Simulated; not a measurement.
## Single-point calculation, with input and output: TaSi₂

- system: TaSi₂ (18 atoms in the cell)
- method: DFT, LDA, plane waves, PAW, no spin polarisation

The structure derives from a Materials Project entry. Figures and captions count atoms from 1; the log counts them from 0 in places.

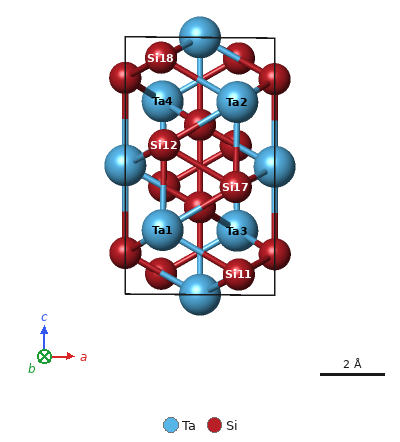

*The input geometry (ball-and-stick view of the reduced cell, along the b axis; atoms are numbered from 1 in the order of the input).*

## The input
```yaml
crystal:
  lattice:
    - [6.6160010973, 0.0, 0.0]
    - [0.0, 9.3564384638, 0.0005591504]
    - [0.0, 2.3393540109, 4.0943600561]
  atoms:
    - { symbol: Ta, position: [0.1668319771, 0.25, 0.0] }
    - { symbol: Ta, position: [0.1668319771, 0.75, 0.0] }
    - { symbol: Ta, position: [0.8326824328, 0.25, 0.5] }
    - { symbol: Ta, position: [0.8326824328, 0.75, 0.5] }
    - { symbol: Ta, position: [0.5004732977, 0.5, 0.5] }
    - { symbol: Ta, position: [0.5004732977, 0.0, 0.5] }
    - { symbol: Si, position: [0.5001564553, 0.1598193902, 0.8406235308] }
    - { symbol: Si, position: [0.5001564553, 0.6598193902, 0.8406235308] }
    - { symbol: Si, position: [0.8332132326, 0.0802048407, 0.1593857067] }
    - { symbol: Si, position: [0.8332132326, 0.5802048407, 0.1593857067] }
    - { symbol: Si, position: [0.1666364583, 0.0799233647, 0.6804024312] }
    - { symbol: Si, position: [0.1666364583, 0.5799233647, 0.6804024312] }
    - { symbol: Si, position: [0.5001564553, 0.3401806098, 0.1593764692] }
    - { symbol: Si, position: [0.5001564553, 0.8401806098, 0.1593764692] }
    - { symbol: Si, position: [0.8332132326, 0.4197951593, 0.8406142933] }
    - { symbol: Si, position: [0.8332132326, 0.9197951593, 0.8406142933] }
    - { symbol: Si, position: [0.1666364583, 0.4200766353, 0.3195975688] }
    - { symbol: Si, position: [0.1666364583, 0.9200766353, 0.3195975688] }
basis:
  ecutwfc: 420
  xc_grid: 2
kpoints:
  mp_grid: { grid: [5, 4, 9] }
hamiltonian:
  xc: lda
scf:
  occupations: { method: gaussian, width: 0.1 }
output:
  forces: true
  eigenvalues: true
  stress: true
```

Run on 8 threads of AMD EPYC (Zen 5), 32 GiB of memory available, shared host.

Command:
```bash
dft run input.yaml --threads 8 --pin off --max-ram 28672MiB --backend cpu --events-out ev --progress --plain --runs-dir out
```

## Log
```
Engine: dft, x86_64-unknown-linux-gnu
Pseudopotentials: kind: paw
Pseudopotential: Ta, paw, valence charge 13, recommended cutoff 420 eV (normal), Ta.paw
Pseudopotential: Si, paw, valence charge 4, recommended cutoff 420 eV (normal), Si.paw
Functional definition: SPW92
  exchange = slater_x
  correlation = pw_c
Crystal: 18 atoms, lattice volume = 253.441 Å³
Basis set: ecut = 420 eV, 4939 PW (Γ), exchange–correlation on 90×128×64 points (8 copies of the dense FFT grid, shifted against one another)
Bands: 81, of which v1, the nominal top of the filled ones, is band 63 counted from 1 (62 counted from 0)
Symmetry: 4 space group operations
Space group: P2 (ITA 3), of the structure as read, at distance tolerance 6.3e-5 Å
k-points: 57 of 180 (time reversal used)
Non-local potential: Ta, projectors of the file, l = 0: 3, l = 1: 2, l = 2: 2, l = 3: 1
Non-local potential: Si, projectors of the file, l = 0: 2, l = 1: 2, l = 2: 2
PAW form: soft (Blöchl's): semilocal exchange-correlation on the pseudo side does not see the compensation charge
PAW frozen core: Ta, regenerated for the run's functional, and the local potential with it (the file was generated under x = pbe(κ = 0.804, μ = 0.2195149727645171), c = pbe(β = 0.06672455060314922))
PAW frozen core: Si, regenerated for the run's functional, and the local potential with it (the file was generated under x = pbe(κ = 0.804, μ = 0.2195149727645171), c = pbe(β = 0.06672455060314922))
PAW one-centre angular grid: Ta, 590 points (default); XC on 64 Gauss nodes
PAW one-centre angular grid: Si, 110 points (default); XC on 64 Gauss nodes
Initial density: superposition of atomic densities (neutral atoms: chi_scale 0, normalization atom), corrected by the library's trained network
Initial wavefunctions: pseudopotential atomic-orbital guess
Functional: x = slater, c = lda
SCF iter   1: F=—  HF=-65409.641390 eV  |F-HF|=—  |Δ(HF+E_count)|=         —  Δρ=7.50e-3  dr2=1.69e-1  ethr=1.77e-3  ⟨swp⟩=6.7  Hψ=21009  notcnv=0  defer=38
preconditioner: auto → Kerker (q_TF=auto, 2.428 Å⁻¹)  [metal: Δε(μ)=0.005 eV  Ē_g=7.323 eV  σ=0.100 eV  W_gap=0.03  n_scr=56 (ndim 8)  ℏωp=20.6 eV  f_vac=0.000  D(μ)=7.23/eV (n_scr^D=50)]
SCF iter   2: F=—  HF=-65409.608119 eV  |F-HF|=—  |Δ(HF+E_count)|=   3.33e-2  Δρ=3.96e-3  dr2=3.34e-2  ethr=1.34e-4  ⟨swp⟩=2.1  Hψ=5927  notcnv=0  defer=53
SCF iter   3: F=—  HF=-65409.600005 eV  |F-HF|=—  |Δ(HF+E_count)|=   8.11e-3  Δρ=9.41e-4  dr2=2.06e-3  ethr=2.65e-5  ⟨swp⟩=2.0  Hψ=5252  notcnv=0  defer=53
SCF iter   4: F=—  HF=-65409.599369 eV  |F-HF|=—  |Δ(HF+E_count)|=   6.36e-4  Δρ=1.33e-4  dr2=4.62e-5  ethr=1.64e-6  ⟨swp⟩=2.0  Hψ=6083  notcnv=0  defer=53
SCF iter   5: F=—  HF=-65409.599519 eV  |F-HF|=—  |Δ(HF+E_count)|=   1.50e-4  Δρ=3.00e-5  dr2=5.83e-6  ethr=3.67e-8  ⟨swp⟩=2.0  Hψ=6355  notcnv=0  defer=54
SCF iter   6: F=—  HF=-65409.599518 eV  |F-HF|=—  |Δ(HF+E_count)|=   8.21e-7  Δρ=8.18e-6  dr2=1.83e-7  ethr=4.63e-9  ⟨swp⟩=2.0  Hψ=5350  notcnv=0  defer=54
SCF iter   7: F=-65409.599518 eV  HF=-65409.599518 eV  |F-HF|=2.80e-9  |Δ(HF+E_count)|=   2.56e-8  Δρ=1.35e-6  dr2=5.74e-9  ethr=7.94e-11  ⟨swp⟩=11.4  Hψ=21367  notcnv=0
SCF 1 converged in 7 iterations: F = -65409.599518 eV  dr2 = 5.74e-9
  greatest PAW one-centre occupation: 1.000 electrons in one spin orbital (limit 2), on the Ta atom at site 1 (counted from 0), in its partial waves of l = 0
SCF converged after 7 iterations
Free energy (F): -65409.599518 eV
Harris-Foulkes:  -65409.599518 eV  (|F-HF|=2.80e-9)
Internal energy: -65409.562624 eV  (E = F + TS)
E sigma→0 (E₀):  -65409.581071 eV
Entropy (-TS):   -0.036895 eV (-2.050 meV/atom)
Fermi energy:    15.388855 eV
--- Per-component energies (eV) ---
  E_band       = -485.286910
  E_kinetic    = 2742.226333
  E_local      = -4630.943936  (includes V_loc(G=0)·N_el)
  E_nonlocal   = 442.845472
  E_hartree    = 1770.123792
  E_xc         = -1989.111116
  E_vxc        = -1829.573701  (∫ρ·V_xc dr)
  E_paw        = -54731.012993  (= ΣΔE_a)
  E_vpaw       = -750.087817  (= ΣTr[D̂ρ^β])
  E_aug_tail   = 0.000987  (compensation charges beyond the density's cutoff)
  E_ewald      = -9016.256548
  E_core_change = 2.565385  (= ΣΔE_core)
  E_smearing   = -0.036895  (= −TS)
  E_closure    = 0.000000  (closes the sum)
  Σ components = -65409.599518   (vs F -65409.599518, Δ=0.00e0)
--- Forces (eV/Å), atoms counted from 1 ---
  atom   1  Ta    -0.00086282    -0.00000000     0.00000000
  atom   2  Ta    -0.00086282    -0.00000000     0.00000000
  atom   3  Ta     0.00223612     0.00000000    -0.00000000
  atom   4  Ta     0.00223612     0.00000000    -0.00000000
  atom   5  Ta    -0.00119706     0.00000000     0.00000000
  atom   6  Ta    -0.00119706     0.00000000     0.00000000
  atom   7  Si     0.00193830    -0.00257781     0.00388494
  atom   8  Si     0.00193830    -0.00257781     0.00388494
  atom   9  Si    -0.00203725    -0.00066089    -0.00342661
  atom  10  Si    -0.00203725    -0.00066089    -0.00342661
  atom  11  Si     0.00001084     0.00062074    -0.00221913
  atom  12  Si     0.00001084     0.00062074    -0.00221913
  atom  13  Si     0.00193830     0.00257781    -0.00388494
  atom  14  Si     0.00193830     0.00257781    -0.00388494
  atom  15  Si    -0.00203725     0.00066089     0.00342661
  atom  16  Si    -0.00203725     0.00066089     0.00342661
  atom  17  Si     0.00001084    -0.00062074     0.00221913
  atom  18  Si     0.00001084    -0.00062074     0.00221913
  max |Σ_I F_I| component: 4.89e-8 eV/Å
--- Stress (GPa, compression-positive) ---
       -6.449399       0.000000       0.000000
        0.000000       3.601968       0.001025
        0.000000       0.001025       0.028549
  P = ⅓ Tr σ = -0.9396 GPa (-9.396 kbar)
--- Band table (eV; the first three rows and the last of 57) ---
  k-point 0: bands = ["-52.1354", "-52.1278", "-52.1272", "-52.1204", "-52.1114", "-52.1108", "-18.9204", "-18.8848", "-18.8732", "-18.8633", "-18.8398", "-18.7995", "-18.7986", "-18.7787", "-18.7696", "-18.7547", "-18.6895", "-18.6866", "-18.6823", "-18.6785", "-18.6696", "-18.6617", "-18.6567", "-18.6225", "1.8825", "3.8961", "4.5828", "5.1401", "5.1597", "6.2812", "6.4809", "7.0828", "8.3341", "8.7735", "9.4460", "9.4753", "9.5629", "9.5962", "9.6342", "9.6979", "10.6570", "10.7245", "10.9910", "11.3509", "11.3654", "11.5633", "11.7520", "11.7773", "12.5458", "12.6595", "12.6637", "12.9514", "13.0073", "13.0847", "13.1274", "13.1854", "13.1918", "13.2391", "13.3601", "14.0245", "14.2978", "14.5238", "15.2030", "15.3783", "16.0057", "16.2528", "16.5901", "17.2198", "17.3025", "17.6653", "18.1102", "18.5067", "18.5584", "18.7948", "18.9126", "19.0232", "19.0283", "19.1393", "19.3905", "19.4040", "19.4132"]
  k-point 1: bands = ["-52.1351", "-52.1283", "-52.1267", "-52.1204", "-52.1114", "-52.1111", "-18.9205", "-18.8843", "-18.8813", "-18.8653", "-18.8293", "-18.8191", "-18.7808", "-18.7781", "-18.7721", "-18.7540", "-18.6960", "-18.6868", "-18.6855", "-18.6709", "-18.6701", "-18.6644", "-18.6523", "-18.6226", "2.0074", "3.7585", "4.8705", "5.2212", "5.2605", "6.0960", "6.5381", "7.1005", "8.0413", "8.4173", "8.7635", "9.0256", "9.2134", "10.0424", "10.1451", "10.2800", "10.3118", "10.6338", "10.6989", "11.4042", "11.9800", "11.9937", "12.1452", "12.2193", "12.2547", "12.5649", "12.5800", "12.7289", "13.0471", "13.0579", "13.1865", "13.2059", "13.2796", "13.3672", "13.4362", "13.9309", "14.0685", "14.3443", "15.2121", "15.4443", "15.9625", "16.0651", "16.6663", "17.3287", "17.6268", "17.7753", "18.0334", "18.0758", "18.3490", "18.4056", "18.5827", "18.8460", "18.9024", "19.1495", "19.1989", "19.2534", "19.3122"]
  k-point 2: bands = ["-52.1343", "-52.1290", "-52.1260", "-52.1204", "-52.1119", "-52.1115", "-18.9205", "-18.9012", "-18.8752", "-18.8701", "-18.8329", "-18.8152", "-18.7781", "-18.7757", "-18.7714", "-18.7524", "-18.7041", "-18.6863", "-18.6850", "-18.6715", "-18.6712", "-18.6664", "-18.6424", "-18.6229", "2.3732", "3.6375", "5.3520", "5.4303", "5.5501", "5.7395", "6.6487", "6.9734", "6.9786", "8.0746", "8.5616", "8.9720", "9.1391", "9.5257", "9.7016", "9.8897", "10.7204", "11.0827", "11.3206", "11.4480", "11.5141", "11.8222", "12.4424", "12.4694", "12.7079", "12.8382", "12.9509", "13.0420", "13.1807", "13.2297", "13.2459", "13.3980", "13.4179", "13.5023", "13.5198", "13.7473", "13.7934", "14.1423", "15.1409", "15.5891", "15.7603", "15.8305", "16.5693", "17.2945", "17.6291", "17.7082", "17.8482", "18.0199", "18.2291", "18.2988", "18.3231", "18.4095", "18.6098", "18.6210", "18.6720", "19.1496", "19.1944"]
  k-point 56: bands = ["-52.1315", "-52.1313", "-52.1231", "-52.1222", "-52.1129", "-52.1120", "-18.9087", "-18.9018", "-18.8883", "-18.8769", "-18.8615", "-18.8498", "-18.7759", "-18.7662", "-18.7414", "-18.7364", "-18.7041", "-18.6994", "-18.6765", "-18.6761", "-18.6607", "-18.6542", "-18.6433", "-18.6380", "3.8235", "4.3921", "4.4498", "4.9515", "5.5394", "6.0158", "6.2139", "6.6399", "6.8343", "7.2492", "7.7626", "8.0709", "9.2604", "9.4038", "10.0737", "10.1557", "10.7863", "10.8790", "11.4143", "11.6727", "12.0009", "12.3203", "12.3393", "12.3896", "12.6194", "12.6372", "12.8638", "12.9065", "12.9508", "12.9602", "13.0824", "13.2376", "13.7317", "14.0389", "14.1580", "14.5406", "14.5611", "15.0853", "15.4594", "15.5966", "16.4054", "16.4302", "17.0597", "17.1768", "17.2545", "17.3128", "17.6491", "17.6834", "17.8184", "17.8768", "17.9402", "18.2129", "18.6300", "18.8185", "18.8743", "18.9585", "19.0513"]
```

## Key numbers

```json
{"quantity": "outcome", "value": "converged"}
{"quantity": "space group (tolerance 0.01 Å)", "value": "C222 (21)"}
{"quantity": "electrons treated", "value": "126"}
{"quantity": "free energy", "value": "−65409.5995 eV"}
{"quantity": "Fermi energy", "value": "15.389 eV"}
{"quantity": "gap on the k-point mesh", "value": "none (metallic)"}
{"quantity": "pressure", "value": "−0.94 GPa"}
{"quantity": "largest force (length of the vector)", "value": "0.005 eV/Å"}
{"quantity": "wall time", "value": "4.7 s (CPU time 36 s)"}
{"quantity": "peak memory", "value": "1.7 GiB"}
```

Settings chosen away from the usual ones: basis.xc_grid set to 2. Spin–orbit coupling is left out, which matters for Ta.
